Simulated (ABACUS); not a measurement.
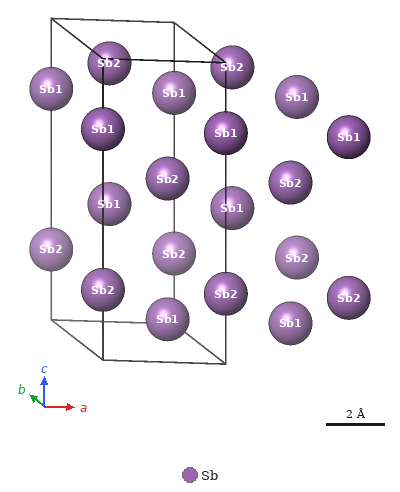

Figure 1. The structure as given in the input (spheres-only view of the cell 3 times as large as that of the calculation, set on its symmetry axes, repeated 2 × 1 × 1, seen at an oblique angle; atoms are numbered from 1 in the order of the input).

Sb: band-structure run

The run: band-structure run of Sb (R-3m, 2 atoms in the cell). Method and program: Kohn-Sham DFT of a periodic cell, PBEsol, PseudoDojo NC SR 0.4.1 PBEsol standard, no spin polarisation (ABACUS 3.10.1).

The structure derives from an entry of the Crystallography Open Database. It belongs to a series of runs on one base structure; here: bands on the converged density.

Input:
```
INPUT_PARAMETERS
suffix              Sb
calculation         nscf
basis_type          pw
pseudo_dir          ./
symmetry            -1
dft_functional      pbesol
ecutwfc             81.0
pseudo_rcut         10
nspin               1
nbands              25
ks_solver           dav
smearing_method     fd
smearing_sigma      0.00367493
scf_thr             1e-08
scf_nmax            100
mixing_type         broyden
mixing_beta         0.7
init_chg            file
pw_diag_thr         1e-07
out_band            1
kpar                4
```

File STRU:
```
ATOMIC_SPECIES
Sb 121.7600 Sb.upf

LATTICE_CONSTANT
1.8897261246

LATTICE_VECTORS
2.1542000000 1.2437279499 3.7580000000
-2.1542000000 1.2437279499 3.7580000000
0.0000000000 -2.4874558998 3.7580000000

ATOMIC_POSITIONS
Direct

Sb
0.0
2
0.7665100000 0.7665100000 0.7665100000 1 1 1
0.2334900000 0.2334900000 0.2334900000 1 1 1
```

File KPT:
```
K_POINTS
13
Line
0.00000000 0.00000000 0.00000000 10 // G
0.50000000 0.00000000 0.00000000 10 // L
0.50000000 0.23968736 -0.23968736 1 // B1
0.76031264 0.50000000 0.23968736 10 // B
0.50000000 0.50000000 0.50000000 10 // Z
0.00000000 0.00000000 0.00000000 10 // G
0.36984368 0.00000000 -0.36984368 1 // X
0.63015632 0.36984368 0.00000000 10 // Q
0.50000000 0.50000000 0.00000000 10 // F
0.63015632 0.63015632 0.23968736 10 // P1
0.50000000 0.50000000 0.50000000 1 // Z
0.50000000 0.00000000 0.00000000 10 // L
0.76031264 0.36984368 0.36984368 1 // P
```

Run on 4 threads of AMD EPYC (Zen 4), 16 GiB of memory available, shared host.

Launched with:
```bash
OMP_NUM_THREADS=1 mpirun -np 4 abacus > log
```

What the program printed:
```
ABACUS v3.10.1

               Atomic-orbital Based Ab-initio Computation at UStc

 ------------------------------------------------------------------------------------

 READING GENERAL INFORMATION
                           global_out_dir = OUT.Sb/
                           global_in_card = INPUT
                               pseudo_dir = ./
                              orbital_dir =
                                    DSIZE = 4
                                    GSIZE = 1

 READING UNITCELL INFORMATION
                                    ntype = 1
                  lattice constant (Bohr) = 1.88973
              lattice constant (Angstrom) = 1

 READING ATOM TYPE 1
                               atom label = Sb
                      L=0, number of zeta = 1
                      L=1, number of zeta = 1
                      L=2, number of zeta = 1
             number of atom for this type = 2

                        TOTAL ATOM NUMBER = 2
DIRECT COORDINATES
    atom                   x                   y                   z     mag                  vx                  vy                  vz
taud_Sb1            0.7665100000        0.7665100000        0.7665100000  0.0000        0.0000000000        0.0000000000        0.0000000000
taud_Sb2            0.2334900000        0.2334900000        0.2334900000  0.0000        0.0000000000        0.0000000000        0.0000000000

                          Volume (Bohr^3) = 407.677
                             Volume (A^3) = 60.4114

 Lattice vectors: (Cartesian coordinate: in unit of a_0)
              +2.1542            +1.24373              +3.758
              -2.1542            +1.24373              +3.758
                   +0            -2.48746              +3.758
 Reciprocal vectors: (Cartesian coordinate: in unit of 2 pi/a_0)
            +0.232105           +0.134006          +0.0886997
            -0.232105           +0.134006          +0.0886997
                   +0           -0.268011          +0.0886997
 The esolver type has been set to : ksdft_pw

                PAO radial cut off (Bohr) = 10

 Read in pseudopotential file is Sb.upf
                     pseudopotential type = NC
          exchange-correlation functional = PBESOL
                 nonlocal core correction = 1
                        valence electrons = 15
                                     lmax = 2
                           number of zeta = 3
                     number of projectors = 6
                           L of projector = 0
                           L of projector = 0
                           L of projector = 1
                           L of projector = 1
                           L of projector = 2
                           L of projector = 2
     initial pseudo atomic orbital number = 18

 SETUP THE ELECTRONS NUMBER
            electron number of element Sb = 15
      total electron number of element Sb = 30
            AUTOSET number of electrons:  = 30
                           occupied bands = 15
                                   NBANDS = 25
                                   NLOCAL = 18

%%%%%%%%%%%%%%%%%%%%%%%%%%%%%%%%%%%%%%%%%%%%%%%%%%%%%%%%%%%%%%%%%%%%%%%%%%%%%%%%%%%%%%%%%%%%%%%%%%%%%%%%%%
 Warning: the number of valence electrons in pseudopotential > 5 for Sb: [Kr] 4d10 5s2 5p3
 Pseudopotentials with additional electrons can yield (more) accurate outcomes, but may be less efficient.
 If you're confident that your chosen pseudopotential is appropriate, you can safely ignore this warning.
%%%%%%%%%%%%%%%%%%%%%%%%%%%%%%%%%%%%%%%%%%%%%%%%%%%%%%%%%%%%%%%%%%%%%%%%%%%%%%%%%%%%%%%%%%%%%%%%%%%%%%%%%%

 SETUP THE PLANE WAVE BASIS
 energy cutoff for charge/potential (unit:Ry) = 324
            fft grid for charge/potential = [ 50, 50, 50 ]
                        fft grid division = [ 1, 1, 1 ]
        big fft grid for charge/potential = [ 50, 50, 50 ]
                                     nbxx = 125000
                                     nrxx = 125000

 SETUP PLANE WAVES FOR CHARGE/POTENTIAL
                    number of plane waves = 40217
                         number of sticks = 1577

 PARALLEL PW FOR CHARGE/POTENTIAL
     PROC   COLUMNS(POT)             PW
        1           1577          40217
 --------------- sum -------------------
        1           1577          40217
                            number of |g| = 2841
                                  max |g| = 29.3033
                                  min |g| = 0

----------- Double Check Mixing Parameters Begin ------------
mixing_type: broyden
mixing_beta: 0.7
mixing_gg0: 1
mixing_gg0_min: 0.1
mixing_ndim: 8
----------- Double Check Mixing Parameters End ------------

 SETUP K-POINTS
                                    nspin = 1
                                   nkstot = 94
K-POINTS DIRECT COORDINATES
 KPOINTS    DIRECT_X    DIRECT_Y    DIRECT_Z  WEIGHT
       1  0.00000000  0.00000000  0.00000000  1.0000
       2  0.05000000  0.00000000  0.00000000  1.0000
       3  0.10000000  0.00000000  0.00000000  1.0000
       4  0.15000000  0.00000000  0.00000000  1.0000
       5  0.20000000  0.00000000  0.00000000  1.0000
       6  0.25000000  0.00000000  0.00000000  1.0000
       7  0.30000000  0.00000000  0.00000000  1.0000
       8  0.35000000  0.00000000  0.00000000  1.0000
       9  0.40000000  0.00000000  0.00000000  1.0000
      10  0.45000000  0.00000000  0.00000000  1.0000
      11  0.50000000  0.00000000  0.00000000  1.0000
      12  0.50000000  0.02396874 -0.02396874  1.0000
      13  0.50000000  0.04793747 -0.04793747  1.0000
      14  0.50000000  0.07190621 -0.07190621  1.0000
      15  0.50000000  0.09587494 -0.09587494  1.0000
      16  0.50000000  0.11984368 -0.11984368  1.0000
      17  0.50000000  0.14381242 -0.14381242  1.0000
      18  0.50000000  0.16778115 -0.16778115  1.0000
      19  0.50000000  0.19174989 -0.19174989  1.0000
      20  0.50000000  0.21571862 -0.21571862  1.0000
      21  0.50000000  0.23968736 -0.23968736  1.0000
      22  0.76031264  0.50000000  0.23968736  1.0000
      23  0.73428138  0.50000000  0.26571862  1.0000
      24  0.70825011  0.50000000  0.29174989  1.0000
      25  0.68221885  0.50000000  0.31778115  1.0000
      26  0.65618758  0.50000000  0.34381242  1.0000
      27  0.63015632  0.50000000  0.36984368  1.0000
      28  0.60412506  0.50000000  0.39587494  1.0000
      29  0.57809379  0.50000000  0.42190621  1.0000
      30  0.55206253  0.50000000  0.44793747  1.0000
[... 64 further k points ...]

           k-point number in this process = 24
       minimum distributed K point number = 23

[... K-POINTS CARTESIAN COORDINATES: 24 rows ...]

[... K-POINTS DIRECT COORDINATES: 24 rows ...]

 SETUP PLANE WAVES FOR WAVE FUNCTIONS
     energy cutoff for wavefunc (unit:Ry) = 81
              fft grid for wave functions = [ 50, 50, 50 ]
                    number of plane waves = 6039
                         number of sticks = 439

 PARALLEL PW FOR WAVE FUNCTIONS
     PROC   COLUMNS(POT)             PW
        1            439           6039
 --------------- sum -------------------
        1            439           6039

 SETUP NONLOCAL PSEUDOPOTENTIALS IN PLANE WAVE BASIS
 Sb non-local projectors:
 projector 1 L=0
 projector 2 L=0
 projector 3 L=1
 projector 4 L=1
 projector 5 L=2
 projector 6 L=2
      TOTAL NUMBER OF NONLOCAL PROJECTORS = 36

 Init Non-Local PseudoPotential table :
 Init Non-Local-Pseudopotential done.

                                     npwx = 5039

 Make real space PAO into reciprocal space.
       max mesh points in Pseudopotential = 1001
     dq(describe PAO in reciprocal space) = 0.01
                                    max q = 1084

 number of pseudo atomic orbitals for Sb is 3
WARNING: norm of atomic wavefunction # 3 of atomic type Sb is 0.999914, renormalized

 -------------------------------------------
 NONSELF-CONSISTENT
 -------------------------------------------
                                 init_chg = file
 try to read charge from file
 Read in the charge density: OUT.Sb//Sb-CHARGE-DENSITY.restart

 PW ALGORITHM --------------- ION=   1  ELEC=   1--------------------------------

 k(1/94) Iter steps (avg)=9 threshold=1e-07

 k(2/94) Iter steps (avg)=9 threshold=1e-07
 k(3/94) Iter steps (avg)=9 threshold=1e-07
 k(4/94) Iter steps (avg)=9 threshold=1e-07
 k(5/94) Iter steps (avg)=9 threshold=1e-07
 k(6/94) Iter steps (avg)=10 threshold=1e-07
 k(7/94) Iter steps (avg)=16 threshold=1e-07
 k(8/94) Iter steps (avg)=20 threshold=1e-07
 k(9/94) Iter steps (avg)=25 threshold=1e-07
 k(10/94) Iter steps (avg)=24 threshold=1e-07
 k(11/94) Iter steps (avg)=32 threshold=1e-07
 k(12/94) Iter steps (avg)=38 threshold=1e-07
 k(13/94) Iter steps (avg)=23 threshold=1e-07
 k(14/94) Iter steps (avg)=19 threshold=1e-07
 k(15/94) Iter steps (avg)=20 threshold=1e-07
 k(16/94) Iter steps (avg)=27 threshold=1e-07
 k(17/94) Iter steps (avg)=25 threshold=1e-07
 k(18/94) Iter steps (avg)=24 threshold=1e-07
 k(19/94) Iter steps (avg)=21 threshold=1e-07
 k(20/94) Iter steps (avg)=17 threshold=1e-07
 k(21/94) Iter steps (avg)=17 threshold=1e-07
 k(22/94) Iter steps (avg)=18 threshold=1e-07
 k(23/94) Iter steps (avg)=15 threshold=1e-07
 k(24/94) Iter steps (avg)=14 threshold=1e-07
[... levels at 24 k points of this process ...]

 Density error is 0.00000000000
                          Error Threshold = 1.00000000000e-07
----------------------------------------------------------
     Energy           Rydberg                 eV
----------------------------------------------------------
 E_KohnSham     -363.0752024478      -4939.8915557940
 E_KS(sigma->0) -363.0749794791      -4939.8885221484
 E_Harris       -363.0752024478      -4939.8915557940
 E_band         -24.1092868403       -328.0236757449
 E_one_elec     -145.8988903942      -1985.0562412379
 E_Hartree      88.5614764431        1204.9407029189
 E_xc           -90.0283723702       -1224.8988459008
 E_Ewald        -215.7089701890      -2934.8711042830
 E_entropy(-TS) -0.0004459375        -0.0060672911
 E_descf        0.0000000000         0.0000000000
 E_exx          0.0000000000         0.0000000000
 E_Fermi        0.7476746604         10.1726356319
----------------------------------------------------------

 charge density convergence is achieved
 final etot is -4939.8915558 eV
 EFERMI = 10.172635632 eV

 STATE ENERGY(eV) AND OCCUPATIONS    NSPIN == 1
 1/24 kpoint (Cartesian) = 0.0000 0.0000 0.0000 (5037 pws)
       1       -19.0219      0.0212766
       2       -19.0219      0.0212766
       3       -18.9335      0.0212766
       4       -18.9335      0.0212766
       5       -18.9098      0.0212766
       6       -18.8196      0.0212766
       7       -18.8196      0.0212766
       8       -18.8141      0.0212766
       9       -18.7378      0.0212766
      10       -18.7378      0.0212766
      11       -2.36613      0.0212766
      12        5.51921      0.0212766
      13        8.31617      0.0212766
      14        8.59642      0.0212766
      15        8.59642      0.0212766
      16        12.4650    2.61078e-22
      17        13.0844    1.08725e-27
      18        13.0844    1.08725e-27
      19        15.5010    1.11341e-48
      20        15.5010    1.11341e-48
      21        15.6286    8.67356e-50
      22        16.9563    2.54771e-61
      23        17.4279    2.03899e-65
      24        17.4279    2.03899e-65
      25        17.9626    4.62559e-70

 2/24 kpoint (Cartesian) = 0.011605 0.0067003 0.0044350 (5039 pws)
       1       -19.0209      0.0212766
       2       -19.0204      0.0212766
       3       -18.9330      0.0212766
       4       -18.9326      0.0212766
       5       -18.9091      0.0212766
       6       -18.8202      0.0212766
       7       -18.8200      0.0212766
       8       -18.8148      0.0212766
       9       -18.7392      0.0212766
      10       -18.7388      0.0212766
      11       -2.33845      0.0212766
      12        5.38911      0.0212766
      13        8.33419      0.0212766
      14        8.58904      0.0212766
      15        8.63801      0.0212766
      16        12.4612    2.81657e-22
      17        13.0001    5.87666e-27
      18        13.0157    4.30141e-27
      19        15.3289    3.47687e-47
      20        15.4943    1.27326e-48
      21        15.5341    5.74156e-49
      22        17.2153    1.43332e-63
      23        17.6209    4.29779e-67
      24        17.6982    9.14869e-68
      25        18.1371    1.41043e-71

 3/24 kpoint (Cartesian) = 0.023210 0.013401 0.0088700 (5035 pws)
       1       -19.0179      0.0212766
       2       -19.0161      0.0212766
       3       -18.9315      0.0212766
       4       -18.9302      0.0212766
       5       -18.9073      0.0212766
       6       -18.8222      0.0212766
       7       -18.8213      0.0212766
       8       -18.8166      0.0212766
       9       -18.7436      0.0212766
      10       -18.7420      0.0212766
      11       -2.25551      0.0212766
      12        5.03880      0.0212766
      13        8.35435      0.0212766
      14        8.56870      0.0212766
      15        8.76466      0.0212766
      16        12.4146    7.15048e-22
      17        12.7767    5.11697e-25
      18        12.8171    2.28057e-25
      19        15.0372    1.18779e-44
      20        15.4196    5.67096e-48
      21        15.5414    4.96112e-49
      22        17.7893    1.48052e-68
      23        18.1227    1.88263e-71
      24        18.3590    1.66588e-73
      25        18.6139    1.01859e-75

 4/24 kpoint (Cartesian) = 0.034816 0.020101 0.013305 (5028 pws)
       1       -19.0131      0.0212766
       2       -19.0090      0.0212766
       3       -18.9292      0.0212766
       4       -18.9261      0.0212766
       5       -18.9042      0.0212766
       6       -18.8254      0.0212766
       7       -18.8240      0.0212766
       8       -18.8192      0.0212766
       9       -18.7506      0.0212766
      10       -18.7471      0.0212766
      11       -2.11766      0.0212766
      12        4.54487      0.0212766
      13        8.35871      0.0212766
      14        8.54024      0.0212766
      15        8.93972      0.0212766
      16        12.2516    1.86425e-20
      17        12.4719    2.27178e-22
      18        12.5209    8.53175e-23
      19        14.9091    1.54035e-43
      20        15.4130    6.46035e-48
      21        15.7211    1.36433e-50
      22        18.5455    4.00305e-75
      23        18.8166    1.76588e-77
      24        19.1567    1.96303e-80
      25        19.3482    4.26840e-82

 5/24 kpoint (Cartesian) = 0.046421 0.026801 0.017740 (5028 pws)
       1       -19.0067      0.0212766
       2       -18.9994      0.0212766
       3       -18.9263      0.0212766
       4       -18.9207      0.0212766
       5       -18.8999      0.0212766
       6       -18.8298      0.0212766
       7       -18.8286      0.0212766
       8       -18.8220      0.0212766
       9       -18.7600      0.0212766
      10       -18.7539      0.0212766
      11       -1.92558      0.0212766
      12        3.97030      0.0212766
      13        8.36170      0.0212766
      14        8.50982      0.0212766
      15        9.11738      0.0212766
      16        11.9631    5.96753e-18
      17        12.1185    2.67130e-19
      18        12.1766    8.35202e-20
      19        15.0109    2.01083e-44
      20        15.5804    2.27436e-49
      21        16.0448    2.10198e-53
      22        19.4394    6.88374e-83
      23        19.6335    1.41963e-84
      24        19.9331    3.54409e-87
      25        20.3201        0.00000

 6/24 kpoint (Cartesian) = 0.058026 0.033501 0.022175 (5028 pws)
       1       -18.9992      0.0212766
       2       -18.9875      0.0212766
       3       -18.9231      0.0212766
       4       -18.9141      0.0212766
       5       -18.8945      0.0212766
       6       -18.8353      0.0212766
       7       -18.8351      0.0212766
       8       -18.8247      0.0212766
       9       -18.7712      0.0212766
      10       -18.7618      0.0212766
      11       -1.68034      0.0212766
      12        3.35715      0.0212766
      13        8.37526      0.0212766
      14        8.48318      0.0212766
      15        9.27964      0.0212766
      16        11.6200    5.70945e-15
      17        11.7321    6.06024e-16
      18        11.8285    8.81444e-17
      19        15.2918    7.30769e-47
      20        15.9409    1.68067e-52
      21        16.4951    2.57840e-57
      22        20.4298        0.00000
      23        20.5366        0.00000
      24        20.6579        0.00000
      25        21.4197        0.00000

[... levels at 18 further k points ...]

 --------------------------------------------
 !FINAL_ETOT_IS -4939.891555794003 eV
 --------------------------------------------

 Output bands in file: OUT.Sb/BANDS_1.dat
```

Standard output:
```
ABACUS v3.10.1

               Atomic-orbital Based Ab-initio Computation at UStc

%%%%%%%%%%%%%%%%%%%%%%%%%%%%%%%%%%%%%%%%%%%%%%%%%%%%%%%%%%%%%%%%%%%%%%%%%%%%%%%%%%%%%%%%%%%%%%%%%%%%%%%%%
 Warning: the number of valence electrons in pseudopotential > 5 for Sb: [Kr] 4d10 5s2 5p3
 Pseudopotentials with additional electrons can yield (more) accurate outcomes, but may be less efficient.
 If you're confident that your chosen pseudopotential is appropriate, you can safely ignore this warning.
%%%%%%%%%%%%%%%%%%%%%%%%%%%%%%%%%%%%%%%%%%%%%%%%%%%%%%%%%%%%%%%%%%%%%%%%%%%%%%%%%%%%%%%%%%%%%%%%%%%%%%%%%

 UNIFORM GRID DIM        : 50 * 50 * 50
 UNIFORM GRID DIM(BIG)   : 50 * 50 * 50
 ---------------------------------------------------------
 ---------------------------------------------------------
 SPIN    KPOINTS         PROCESSORS  THREADS
 1       94              4           4
 ---------------------------------------------------------
 Use plane wave basis
 ---------------------------------------------------------
 ELEMENT NATOM       XC
 Sb      2
 ---------------------------------------------------------
 Initial plane wave basis and FFT box
 ---------------------------------------------------------
 -------------------------------------------
 NONSELF-CONSISTENT :
 -------------------------------------------
 START CHARGE      : file
 ITER       ETOT/eV          EDIFF/eV         DRHO     TIME/s
 DA1     -4.93989156e+03   0.00000000e+00   0.0000e+00  12.42
```

Key numbers:

```csv
quantity,value
outcome,converged
space group (tolerance 0.01 Å),R-3m (166)
electrons treated,30
Fermi energy of the self-consistent step,10.398 eV
wall time,13 s (CPU time 52 s)
peak memory,0.56 GiB
```
